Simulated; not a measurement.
# NaGe+ (triplet): one geometry, many settings at distance Ge1–Na2 = 4.358 Å

Aim: run NaGe+ (triplet) at one geometry under a spread of methods and options, and see what each costs and gives.

Method: the settings change from run to run; program: unnamed code, Gaussian basis.

53 further runs of the same task are left out: 29 for a known fault of the program, 18 that didn't finish, 6 set aside as unsound or not needed.

**1. What is computed**

The geometry derives from a PBE0/def2-TZVP stationary point (not a proven minimum). One bond is set to the value named and the two fragments are kept rigid. No spin-orbit coupling is included. The filled d shell of Ge may be among the frozen orbitals whatever the setting's name suggests; the logs give the count.

2 atoms, charge 1, spin multiplicity 3.

Atoms are counted from 1 here; the program's logs count them from 0.

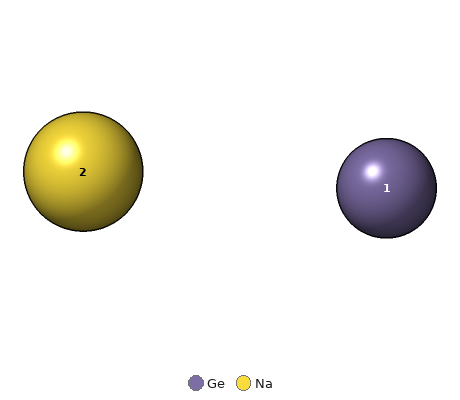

The geometry (germanium purple, sodium yellow); atoms are numbered from 1 in the order of the file.

**2. CASSCF(2,5)/def2-SVP**

in.yaml reads:

```yaml
crystal:
  periodic: [false, false, false]
  atoms:
    - {symbol: Ge, position_ang: [0.000000, 0.000000, 0.000000]}
    - {symbol: Na, position_ang: [0.000000, 0.000000, 4.358000]}
basis:
  gaussian: {orbitals: def2-SVP}
total_charge: 1
magnetization: {spin_polarized: false, initial_magnetization: 2}
hamiltonian: {pseudopotentials: {relativity: none}}
correlation: {active_space: {window: {electrons: 2, orbitals: 5}}}
output: {forces: true}
```

The run is started by

```console
$ dft run in.yaml --threads 1 --pin off --events-out ev --progress --plain --max-ram 2393MiB
```

What it wrote:

```text
Functional definition: HF
  name "HF"
  cite "Fock, Z. Phys. 61, 126 (1930) doi:10.1007/BF01340294"
  parent pbe
  exchange = exact_x
  correlation = 0
448 factors; integrals over basis functions are off by at most 3.4e-4 eV
mean field evaluation 1: about -60862.9302 eV, gradient 9.2e0 eV
mean field evaluation 2: about -60862.9311 eV, gradient 9.2e0 eV
mean field evaluation 4: about -60863.1048 eV, gradient 4.4e-1 eV
mean field evaluation 8: about -60863.1067 eV, gradient 3.6e-4 eV
mean field evaluation 16: about -60863.1011 eV, gradient 8.0e-1 eV
mean field evaluation 32: about -60862.7652 eV, gradient 2.8e-1 eV
mean field evaluation 64: about -60862.7325 eV, gradient 6.3e-3 eV
mean field -60863.10671490 eV, -2236.6779172772 hartree, gradient 3.0e-6 eV, S^2 2.000000; 9 other end points of the search recorded, 0 dependent functions left out
reference -60863.10671490 eV, -2236.6779172772 hartree; 22, 20 occupied and 25, 27 virtual orbitals, 448 factors
state -60863.20672806 eV, -2236.6815926929 hartree
the calculation of the forces begins
Total energy: -60863.20672806 eV, -2236.6815926929 hartree
Atom 0 at     0.000000     0.000000     0.000000 Å, force    -0.000000     0.000000     0.194417 eV/Å
Atom 1 at     0.000000     0.000000     4.358000 Å, force     0.000000    -0.000000    -0.194417 eV/Å
Dipole moment:    -0.000000    -0.000000     2.844919 e Å
```

Run time: 3.5 s. Hardware: 1 thread of Arm Neoverse V1, shared host.

From the report: 25 determinants; active occupations 1.00, 1.00, 0.00, 0.00, 0.00.

**3. MP2 on ROHF/def2-SVP**

in.yaml reads:

```yaml
crystal:
  periodic: [false, false, false]
  atoms:
    - {symbol: Ge, position_ang: [0.000000, 0.000000, 0.000000]}
    - {symbol: Na, position_ang: [0.000000, 0.000000, 4.358000]}
basis:
  gaussian: {orbitals: def2-SVP, point_charges: [{charge: 0.50, position_ang: [3.986, -0.398, -0.629]}]}
total_charge: 1
magnetization: {spin_polarized: false, initial_magnetization: 2}
correlation: {method: mp2, electrons: all}
output: {forces: true}
```

The command is unchanged.

What it wrote (excerpt; [...] marks lines left out):

```text
Functional definition: HF
  name "HF"
  cite "Fock, Z. Phys. 61, 126 (1930) doi:10.1007/BF01340294"
  parent pbe
[...]
448 factors; integrals over basis functions are off by at most 3.4e-4 eV
[...]
mean field -60862.02311859 eV, -2236.6380958471 hartree, gradient 1.6e-6 eV, S^2 2.000000; 9 other end points of the search recorded, 0 dependent functions left out
[...]
reference -60862.02311859 eV, -2236.6380958471 hartree; 22, 20 occupied and 25, 27 virtual orbitals, 448 factors
second order -5.70421929 eV of doubles, -0.05926841 eV of singles
[...]
Total energy: -60867.78660628 eV, -2236.8499001133 hartree
Atom 0 at     0.000000     0.000000     0.000000 Å, force     0.013556    -0.001354     0.159688 eV/Å
Atom 1 at     0.000000     0.000000     4.358000 Å, force    -0.083381     0.008326    -0.057507 eV/Å
Dipole moment:    -0.108341     0.010818     2.912891 e Å
```

Run time: 3.8 s. Hardware: 1 thread of Arm Neoverse V1, shared host.

**4. BCCD on UHF/cc-pVTZ**

in.yaml reads:

```yaml
crystal:
  periodic: [false, false, false]
  atoms:
    - {symbol: Ge, position_ang: [0.000000, 0.000000, 0.000000]}
    - {symbol: Na, position_ang: [0.000000, 0.000000, 4.358000]}
basis:
  gaussian: {orbitals: cc-pVTZ, fitting: {mean_field: def2-universal-jkfit}}
total_charge: 1
magnetization: {spin_polarized: true, initial_magnetization: 2}
correlation: {method: bccd, electrons: outside_noble_gas}
accuracy: high
output: {forces: true}
```

The command is unchanged.

What it wrote (excerpt; [...] marks lines left out):

```text
Functional definition: HF
  name "HF"
  cite "Fock, Z. Phys. 61, 126 (1930) doi:10.1007/BF01340294"
  parent pbe
[...]
378 factors; integrals over basis functions are off by at most 2.8e-1 eV
[...]
mean field -60873.15447120 eV, -2237.0471655104 hartree, gradient 1.7e-8 eV, S^2 2.011087; 10 other end points of the search recorded, 0 dependent functions left out
determinant -60873.15447120 eV, -2237.0471655104 hartree, with singles and doubles -60874.94991516 eV, -2237.1131468589 hartree
determinant -60872.78497131 eV, -2237.0335866401 hartree, with singles and doubles -60874.59872691 eV, -2237.1002409289 hartree
determinant -60870.42882182 eV, -2236.9469997434 hartree, with singles and doubles -60871.93782890 eV, -2237.0024547307 hartree
determinant -60870.14774081 eV, -2236.9366702067 hartree, with singles and doubles -60871.91062324 eV, -2237.0014549413 hartree
[...]
determinant -60873.15447120 eV, -2237.0471655104 hartree, with singles and doubles -60874.91716137 eV, -2237.1119431796 hartree
determinant -60872.78497131 eV, -2237.0335866401 hartree, with singles and doubles -60874.56551624 eV, -2237.0990204593 hartree
19 core orbitals not correlated: weight in the atoms' cores, before any rotation towards them, 1.000 or more for the frozen orbitals, at most 0.000 for the correlated occupied ones
reference -60873.15447120 eV, -2237.0471655104 hartree; 3, 1 occupied and 55, 57 virtual orbitals, 378 factors
second order -1.35850924 eV of doubles, -0.00000000 eV of singles
cycle   1  -1.76178623 eV  change    9.0e-4 eV  update   1.1e-3
[...]
cycle  19  -1.76126632 eV  change   1.4e-10 eV  update  1.2e-10
[...]
Total energy: -60874.91573751 eV, -2237.1118908538 hartree
Atom 0 at     0.000000     0.000000     0.000000 Å, force     0.000000     0.000000     0.206008 eV/Å
Atom 1 at     0.000000     0.000000     4.358000 Å, force    -0.000000    -0.000000    -0.206008 eV/Å
Dipole moment:     0.000000    -0.000000     2.807133 e Å
```

Wall time 17 s (1 thread of Arm Neoverse V1, shared host); peak memory 0.34 GiB.

From the report: ⟨S²⟩ of the determinant 2.011 (pure triplet: 2.00); correlation -1.7613 eV; largest double amplitude 0.06.

**5. CCSD/cc-pVDZ**

in.yaml reads:

```yaml
crystal:
  periodic: [false, false, false]
  atoms:
    - {symbol: Ge, position_ang: [0.000000, 0.000000, 0.000000]}
    - {symbol: Na, position_ang: [0.000000, 0.000000, 4.358000]}
basis:
  gaussian: {orbitals: cc-pVDZ}
total_charge: 1
magnetization: {spin_polarized: true, initial_magnetization: 2}
hamiltonian: {xc: {name: r2SCAN}}
correlation: {method: ccsd, electrons: valence, diis_vectors: 1}
```

Launched as before.

What it wrote (excerpt; [...] marks lines left out):

```text
Functional definition: r2SCAN
  name "r2SCAN"
  cite "Furness, Kaplan, Ning, Perdew & Sun, J. Phys. Chem. Lett. 11, 8208 (2020) doi:10.1021/acs.jpclett.0c02405"
  cite "Furness, Kaplan, Ning, Perdew & Sun, J. Phys. Chem. Lett. 11, 9248 (2020) doi:10.1021/acs.jpclett.0c03077"
  parent r2scan
[...]
496 factors; integrals over basis functions are off by at most 3.1e-4 eV
[...]
mean field -60924.68017267 eV, -2238.9407001143 hartree, gradient 1.8e-6 eV, S^2 2.004302; 10 other end points of the search recorded, 0 dependent functions left out
10 core orbitals not correlated: weight in the atoms' cores, before any rotation towards them, 1.000 or more for the frozen orbitals, at most 0.000 for the correlated occupied ones
reference -60870.84062121 eV, -2236.9621330916 hartree; 12, 10 occupied and 23, 25 virtual orbitals, 496 factors
second order -1.65170385 eV of doubles, -0.23940081 eV of singles
cycle   1  -2.08522395 eV  change   -2.0e-1 eV  update   5.5e-2
[...]
cycle  11  -2.23376758 eV  change    4.2e-6 eV  update   1.7e-5
Total energy: -60873.07438878 eV, -2237.0442225360 hartree
```

Run time: 17 s. Hardware: 1 thread of Arm Neoverse V1, shared host.

From the report: ⟨S²⟩ of the determinant 2.004 (pure triplet: 2.00); correlation -2.2338 eV; T1 0.014; largest double amplitude 0.06. The orbitals are Kohn-Sham ones, so correlation energy and T1 don't compare with those on Hartree-Fock orbitals.

**6. NEVPT2(4,4)/def2-SVPD**

in.yaml reads:

```yaml
crystal:
  periodic: [false, false, false]
  atoms:
    - {symbol: Ge, position_ang: [0.000000, 0.000000, 0.000000]}
    - {symbol: Na, position_ang: [0.000000, 0.000000, 4.358000]}
basis:
  gaussian: {orbitals: def2-SVPD}
total_charge: 1
magnetization: {spin_polarized: false, initial_magnetization: 2}
correlation: {method: sc_nevpt2, electrons: outside_noble_gas, active_space: {window: {electrons: 4, orbitals: 4}}}
scf: {lower_state_search: full}
output: {forces: true}
```

Launched as before.

What it wrote (excerpt; [...] marks lines left out):

```text
Functional definition: HF
  name "HF"
  cite "Fock, Z. Phys. 61, 126 (1930) doi:10.1007/BF01340294"
  parent pbe
[...]
528 factors; integrals over basis functions are off by at most 4.2e-4 eV
[...]
mean field -60863.13395562 eV, -2236.6789183551 hartree, gradient 3.9e-6 eV, S^2 2.000000; 13 other end points of the search recorded, 0 dependent functions left out
reference -60863.13395562 eV, -2236.6789183551 hartree; 22, 20 occupied and 34, 36 virtual orbitals, 528 factors
state -60863.46556663 eV, -2236.6911048351 hartree
state -60863.46556663 eV, -2236.6911048351 hartree; corrected -60864.49095900 eV, -2236.7287873095 hartree
[...]
Total energy: -60864.49095900 eV, -2236.7287873095 hartree
Atom 0 at     0.000000     0.000000     0.000000 Å, force     0.000000     0.000000     0.190671 eV/Å
Atom 1 at     0.000000     0.000000     4.358000 Å, force    -0.000000    -0.000000    -0.190671 eV/Å
Dipole moment:     0.000000    -0.000000     2.807771 e Å
```

Run time: 8.5 s. Hardware: 1 thread of Arm Neoverse V1, shared host.

From the report: 8 determinants; active occupations 1.97, 1.00, 1.00, 0.04.

**7. All runs side by side**

```tsv
level	correlated	functions	energy (eV)	time
CASSCF(2,5)/def2-SVP		47	-60863.2067	3.5 s
MP2 on ROHF/def2-SVP (beside a point charge)	all	47	-60867.7866	3.8 s
BCCD on UHF/cc-pVTZ	outside noble gas	77	-60874.9157	17 s
CCSD/cc-pVDZ (on r2SCAN orbitals)	valence	45	-60873.0744	17 s
NEVPT2(4,4)/def2-SVPD	outside noble gas	56	-60864.4910	8.5 s
```

**8. What came out**

| quantity | value |
| --- | --- |
| runs | 5 |
| quickest | CASSCF(2,5)/def2-SVP, 3.5 s |
| slowest | BCCD on UHF/cc-pVTZ, 17 s |

Total energies in different bases, with other cores or another treatment of relativity can't be set against each other. BCCD on UHF/cc-pVTZ took 5 times as long as CASSCF(2,5)/def2-SVP; the jobs differ in more than the method.
